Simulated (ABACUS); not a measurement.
**Run report: Pb, geometry relaxation (part 1 of 2)**

The run: geometry relaxation of Pb (1 atom in the cell). Method and program: Kohn-Sham DFT of a periodic cell, r2SCAN, SG15 ONCV 1.2 PBE, no spin polarisation (ABACUS 3.10.1).

The structure derives from an entry of the Crystallography Open Database.

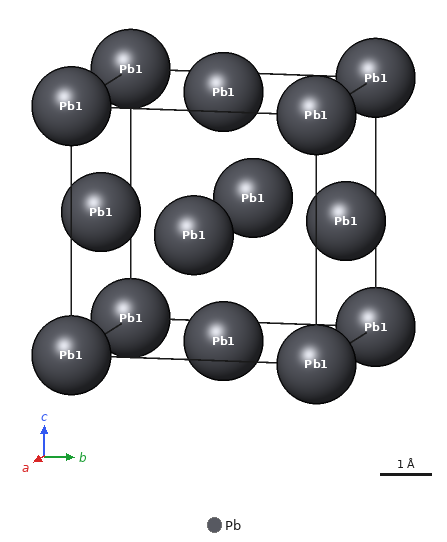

The starting structure (spheres-only view of the cell 4 times as large as that of the calculation, set on its symmetry axes, seen slightly off an axis; atoms are numbered from 1 in the order of the input).

Input:
```python
"""ABACUS run from a structure file: ASE reads it, the script writes STRU, KPT and INPUT."""
import re
import subprocess
from ase.io import read
from ase.units import Bohr

atoms = read("Pb.xyz")
atoms = atoms[(-atoms.numbers).argsort(kind="stable")]  # ABACUS lists atoms element by element
pseudo = {'Pb': 'Pb_ONCV_PBE-1.2.upf'}
orbital = {'Pb': 'Pb_confined-atom_8au_2s2p2d.orb'}
magmoms = None
kmesh = [7, 7, 7]
params = {
    'suffix': 'Pb',
    'calculation': 'cell-relax',
    'basis_type': 'lcao',
    'pseudo_dir': './',
    'orbital_dir': './',
    'symmetry': 1,
    'dft_functional': 'MGGA_X_R2SCAN+MGGA_C_R2SCAN',
    'ecutwfc': 100,
    'pseudo_rcut': 10,
    'nspin': 1,
    'nbands': 11,
    'ks_solver': 'genelpa',
    'smearing_method': 'fd',
    'smearing_sigma': 0.00367493,
    'scf_thr': 1e-07,
    'scf_nmax': 100,
    'mixing_type': 'broyden',
    'mixing_beta': 0.7,
    'cal_force': 1,
    'cal_stress': 1,
    'mixing_tau': 1,
    'out_mul': 1,
    'relax_nmax': 60,
    'force_thr_ev': 0.02,
    'relax_method': 'cg',
    'out_stru': 1,
    'stress_thr': 0.5,
}

symbols = atoms.get_chemical_symbols()
elements = list(dict.fromkeys(symbols))
lines = ["ATOMIC_SPECIES"] + [f"{e} {atoms.get_masses()[symbols.index(e)]:.4f} {pseudo[e]}" for e in elements]
if orbital:
    lines += ["", "NUMERICAL_ORBITAL"] + [orbital[e] for e in elements]
lines += ["", "LATTICE_CONSTANT", f"{1 / Bohr:.10f}", "", "LATTICE_VECTORS"]
lines += [" ".join(f"{x:.10f}" for x in v) for v in atoms.cell]
lines += ["", "ATOMIC_POSITIONS", "Direct"]
for e in elements:
    lines += ["", e, "0.0", str(symbols.count(e))]
    for i, p in enumerate(atoms.get_scaled_positions(wrap=False)):
        if symbols[i] == e:
            mag = "" if magmoms is None else " mag " + " ".join(str(x) for x in (magmoms[i] if isinstance(magmoms[i], list) else [magmoms[i]]))
            lines.append(" ".join(f"{x:.10f}" for x in p) + " 1 1 1" + mag)
open("STRU", "w").write("\n".join(lines) + "\n")
open("KPT", "w").write("K_POINTS\n0\nGamma\n%d %d %d 0 0 0\n" % tuple(kmesh))
open("INPUT", "w").write("INPUT_PARAMETERS\n" + "".join(f"{k:<20s}{v}\n" for k, v in params.items()))

done = subprocess.run(['mpirun', '-np', '4', 'abacus'])
if done.returncode:
    raise SystemExit(done.returncode)
log = open("OUT.Pb/running_cell-relax.log").read()
print("final energy (eV):", re.findall(r"FINAL_ETOT_IS (\S+)", log))
```

File Pb.xyz:
```
1
Lattice="0.0000000000 2.4750200000 2.4750200000 2.4750200000 0.0000000000 2.4750200000 2.4750200000 2.4750200000 0.0000000000" Properties=species:S:1:pos:R:3 pbc="T T T"
Pb     0.0000000000      0.0000000000      0.0000000000
```

File INPUT:
```
INPUT_PARAMETERS
suffix              Pb
calculation         cell-relax
basis_type          lcao
pseudo_dir          ./
orbital_dir         ./
symmetry            1
dft_functional      MGGA_X_R2SCAN+MGGA_C_R2SCAN
ecutwfc             100
pseudo_rcut         10
nspin               1
nbands              11
ks_solver           genelpa
smearing_method     fd
smearing_sigma      0.00367493
scf_thr             1e-07
scf_nmax            100
mixing_type         broyden
mixing_beta         0.7
cal_force           1
cal_stress          1
mixing_tau          1
out_mul             1
relax_nmax          60
force_thr_ev        0.02
relax_method        cg
out_stru            1
stress_thr          0.5
```

File STRU:
```
ATOMIC_SPECIES
Pb 207.2000 Pb_ONCV_PBE-1.2.upf

NUMERICAL_ORBITAL
Pb_confined-atom_8au_2s2p2d.orb

LATTICE_CONSTANT
1.8897261258

LATTICE_VECTORS
0.0000000000 2.4750200000 2.4750200000
2.4750200000 0.0000000000 2.4750200000
2.4750200000 2.4750200000 0.0000000000

ATOMIC_POSITIONS
Direct

Pb
0.0
1
0.0000000000 0.0000000000 -0.0000000000 1 1 1
```

File KPT:
```
K_POINTS
0
Gamma
7 7 7 0 0 0
```

Run on 4 threads of Intel Xeon (Sapphire Rapids), 16 GiB of memory available, shared host.

Launch command:
```bash
OMP_NUM_THREADS=1 python run_abacus.py > log
```

Output:
```
ABACUS v3.10.1

               Atomic-orbital Based Ab-initio Computation at UStc

 ------------------------------------------------------------------------------------

 READING GENERAL INFORMATION
                           global_out_dir = OUT.Pb/
                           global_in_card = INPUT
                               pseudo_dir = ./
                              orbital_dir = ./
                                    DSIZE = 4
                                    GSIZE = 1

 READING UNITCELL INFORMATION
                                    ntype = 1
                  lattice constant (Bohr) = 1.88973
              lattice constant (Angstrom) = 1

 READING ATOM TYPE 1
                               atom label = Pb
                      L=0, number of zeta = 2
                      L=1, number of zeta = 2
                      L=2, number of zeta = 2
             number of atom for this type = 1

                        TOTAL ATOM NUMBER = 1
DIRECT COORDINATES
    atom                   x                   y                   z     mag                  vx                  vy                  vz
taud_Pb1            0.0000000000        0.0000000000        0.0000000000  0.0000        0.0000000000        0.0000000000        0.0000000000

                          Volume (Bohr^3) = 204.627
                             Volume (A^3) = 30.3225

 Lattice vectors: (Cartesian coordinate: in unit of a_0)
                   +0            +2.47502            +2.47502
             +2.47502                  +0            +2.47502
             +2.47502            +2.47502                  +0
 Reciprocal vectors: (Cartesian coordinate: in unit of 2 pi/a_0)
            -0.202019           +0.202019           +0.202019
            +0.202019           -0.202019           +0.202019
            +0.202019           +0.202019           -0.202019
 The esolver type has been set to : ksdft_lcao

                PAO radial cut off (Bohr) = 10

 Read in pseudopotential file is Pb_ONCV_PBE-1.2.upf
                     pseudopotential type = NC
          exchange-correlation functional = PBE
                 nonlocal core correction = 0
                        valence electrons = 14
                                     lmax = 3
                           number of zeta = 0
                     number of projectors = 8
                           L of projector = 0
                           L of projector = 0
                           L of projector = 1
                           L of projector = 1
                           L of projector = 2
                           L of projector = 2
                           L of projector = 3
                           L of projector = 3
 XC functional updated to : MGGA_X_R2SCAN+MGGA_C_R2SCAN
          exchange-correlation functional = MGGA_X_R2SCAN+MGGA_C_R2SCAN
     initial pseudo atomic orbital number = 0

 SETUP THE ELECTRONS NUMBER
            electron number of element Pb = 14
      total electron number of element Pb = 14
            AUTOSET number of electrons:  = 14
                           occupied bands = 7
                                   NLOCAL = 18
                                   NBANDS = 11
                                   NBANDS = 11
                                   NLOCAL = 18

%%%%%%%%%%%%%%%%%%%%%%%%%%%%%%%%%%%%%%%%%%%%%%%%%%%%%%%%%%%%%%%%%%%%%%%%%%%%%%%%%%%%%%%%%%%%%%%%%%%%%%%%%%
 Warning: the number of valence electrons in pseudopotential > 4 for Pb: [Xe] 4f14 5d10 6s2 6p2
 Pseudopotentials with additional electrons can yield (more) accurate outcomes, but may be less efficient.
 If you're confident that your chosen pseudopotential is appropriate, you can safely ignore this warning.
%%%%%%%%%%%%%%%%%%%%%%%%%%%%%%%%%%%%%%%%%%%%%%%%%%%%%%%%%%%%%%%%%%%%%%%%%%%%%%%%%%%%%%%%%%%%%%%%%%%%%%%%%%

 SETUP THE PLANE WAVE BASIS
 energy cutoff for charge/potential (unit:Ry) = 400
            fft grid for charge/potential = [ 45, 45, 45 ]
                        fft grid division = [ 3, 3, 3 ]
        big fft grid for charge/potential = [ 15, 15, 15 ]
                                     nbxx = 900
                                     nrxx = 24300

 SETUP PLANE WAVES FOR CHARGE/POTENTIAL
                    number of plane waves = 27581
                         number of sticks = 1201

 PARALLEL PW FOR CHARGE/POTENTIAL
     PROC   COLUMNS(POT)             PW
        1            300           6895
        2            300           6895
        3            300           6895
        4            301           6896
 --------------- sum -------------------
        4           1201          27581
                            number of |g| = 295
                                  max |g| = 36.0774
                                  min |g| = 0.122435

----------- Double Check Mixing Parameters Begin ------------
mixing_type: broyden
mixing_beta: 0.7
mixing_gg0: 1
mixing_gg0_min: 0.1
mixing_ndim: 8
----------- Double Check Mixing Parameters End ------------

 LATTICE VECTORS: (CARTESIAN COORDINATE: IN UNIT OF A0)
                   +0            +2.47502            +2.47502
             +2.47502                  +0            +2.47502
             +2.47502            +2.47502                  +0
                       right hand lattice = 1
                                   NORM_A = 3.50021
                                   NORM_B = 3.50021
                                   NORM_C = 3.50021
                           ALPHA (DEGREE) = 60
                           BETA  (DEGREE) = 60
                           GAMMA (DEGREE) = 60

 The lattice vectors have been changed (STRU_SIMPLE.cif)

(for optimal symmetric configuration:)
                             BRAVAIS TYPE = 3
                     BRAVAIS LATTICE NAME = 03. Cubic F (face-centered)
                                    ibrav = 3
                                    IBRAV = 3
                                  BRAVAIS = FACE CENTERED CUBIC
                       LATTICE CONSTANT A = 4.95004
Original cell was already a primitive cell.
                        ROTATION MATRICES = 48
              PURE POINT GROUP OPERATIONS = 48
                   SPACE GROUP OPERATIONS = 48
                              POINT GROUP = O_h
               POINT GROUP IN SPACE GROUP = O_h

 SETUP K-POINTS
                                    nspin = 1
                   Input type of k points = Monkhorst-Pack(Gamma)
                                   nkstot = 343
                       right hand lattice = 1
(for reciprocal lattice: )
                             BRAVAIS TYPE = 2
                     BRAVAIS LATTICE NAME = 02. Cubic I (body-centered)
                                    ibrav = 2
                       right hand lattice = 1
(for k-lattice: )
                             BRAVAIS TYPE = 2
                     BRAVAIS LATTICE NAME = 02. Cubic I (body-centered)
                                    ibrav = 2
                       right hand lattice = 1
                        ROTATION MATRICES = 48
                               nkstot_ibz = 20
K-POINTS REDUCTION ACCORDING TO SYMMETRY
     IBZ    DIRECT_X    DIRECT_Y    DIRECT_Z  WEIGHT  ibz2bz
       1  0.00000000  0.00000000  0.00000000  0.0029       0
       2  0.14285714  0.14285714  0.14285714  0.0233       1
       3  0.28571429  0.28571429  0.28571429  0.0233       2
       4  0.42857143  0.42857143  0.42857143  0.0233       3
       5  0.14285714  0.14285714  0.00000000  0.0175       8
       6  0.28571429  0.14285714  0.28571429  0.0700       9
       7  0.42857143  0.28571429  0.42857143  0.0700      10
       8 -0.42857143  0.42857143  0.42857143  0.0700      11
       9  0.42857143  0.28571429  0.28571429  0.0700      12
      10  0.28571429  0.14285714  0.14285714  0.0350      13
      11  0.28571429  0.28571429  0.00000000  0.0175      16
      12  0.42857143  0.42857143  0.14285714  0.0700      17
      13 -0.28571429  0.42857143  0.42857143  0.0700      18
      14 -0.42857143  0.28571429  0.28571429  0.0350      19
      15  0.42857143  0.42857143  0.00000000  0.0175      24
      16 -0.14285714  0.42857143  0.42857143  0.0350      25
      17  0.42857143  0.28571429  0.14285714  0.0700      66
      18 -0.42857143  0.42857143  0.28571429  0.1399      67
      19 -0.42857143  0.42857143  0.14285714  0.0700      74
      20 -0.28571429  0.42857143  0.28571429  0.0700      75

                               nkstot now = 20
[... K-POINTS DIRECT COORDINATES: 20 rows ...]

           k-point number in this process = 20
       minimum distributed K point number = 20
[... stars of the k points ...]

[... K-POINTS CARTESIAN COORDINATES: 20 rows ...]

[... K-POINTS DIRECT COORDINATES: 20 rows ...]

 SETUP PLANE WAVES FOR WAVE FUNCTIONS
     energy cutoff for wavefunc (unit:Ry) = 100
              fft grid for wave functions = [ 45, 45, 45 ]
                    number of plane waves = 4573
                         number of sticks = 361

 PARALLEL PW FOR WAVE FUNCTIONS
     PROC   COLUMNS(POT)             PW
        1             91           1145
        2             90           1142
        3             90           1142
        4             90           1144
 --------------- sum -------------------
        4            361           4573

 SET NONLOCAL PSEUDOPOTENTIAL PROJECTORS
 max number of nonlocal projetors among all species is 8

 -------------------------------------------
 STEP OF RELAXATION : 1
 -------------------------------------------

 SETUP SEARCHING RADIUS FOR PROGRAM TO SEARCH ADJACENT ATOMS
                  longest orb rcut (Bohr) = 8
   longest nonlocal projector rcut (Bohr) = 3.68
                     search radius (Bohr) = 23.4
              searching radius is (Bohr)) = 23.4
         searching radius unit is (Bohr)) = 1.89
                         PeriodicBoundary = 1
                        Radius(unit:lat0) = 12.4
                                   glayer = [ 6, 6, 6 ]
                             glayer_minus = [ 5, 5, 5 ]

Find the coordinate range of the input atom(unit:lat0).
                                  min_tau = [ -24.8, -24.8, -24.8 ]
                                  max_tau = [ 24.8, 24.8, 24.8 ]
                                BoxNumber = [ 11, 11, 11 ]

 SETUP EXTENDED REAL SPACE GRID FOR GRID INTEGRATION
                          real space grid = [ 45, 45, 45 ]
                 big cell numbers in grid = [ 15, 15, 15 ]
             meshcell numbers in big cell = [ 3, 3, 3 ]
                        extended fft grid = [ 23, 23, 23 ]
                dimension of extened grid = [ 62, 62, 62 ]
                            UnitCellTotal = 125
              Atom number in sub-FFT-grid = 1
    Local orbitals number in sub-FFT-grid = 18
                                ParaV.nnr = 20169
                                 init_chg = atomic

 LCAO ALGORITHM --------------- ION=   1  ELEC=   1--------------------------------

 Density error is 0.0245100840869
----------------------------------------------------------
     Energy           Rydberg                 eV
----------------------------------------------------------
 E_KohnSham     -112.2169496415      -1526.7899273038
 E_Harris       -112.0321353930      -1524.2754004522
 E_Fermi        0.8788279123         11.9570671682
----------------------------------------------------------

 LCAO ALGORITHM --------------- ION=   1  ELEC=   2--------------------------------

 Density error is 0.00257210663831
----------------------------------------------------------
     Energy           Rydberg                 eV
----------------------------------------------------------
 E_KohnSham     -112.2444434768      -1527.1640001237
 E_Harris       -112.0246481739      -1524.1735316107
 E_Fermi        0.8813565786         11.9914714384
----------------------------------------------------------

 LCAO ALGORITHM --------------- ION=   1  ELEC=   3--------------------------------

 Density error is 0.000971866057372
----------------------------------------------------------
     Energy           Rydberg                 eV
----------------------------------------------------------
 E_KohnSham     -112.2466618143      -1527.1941821540
 E_Harris       -112.1796852876      -1526.2829197587
 E_Fermi        0.8819086302         11.9989824859
----------------------------------------------------------

 LCAO ALGORITHM --------------- ION=   1  ELEC=   4--------------------------------

 Density error is 0.000458127426312
```
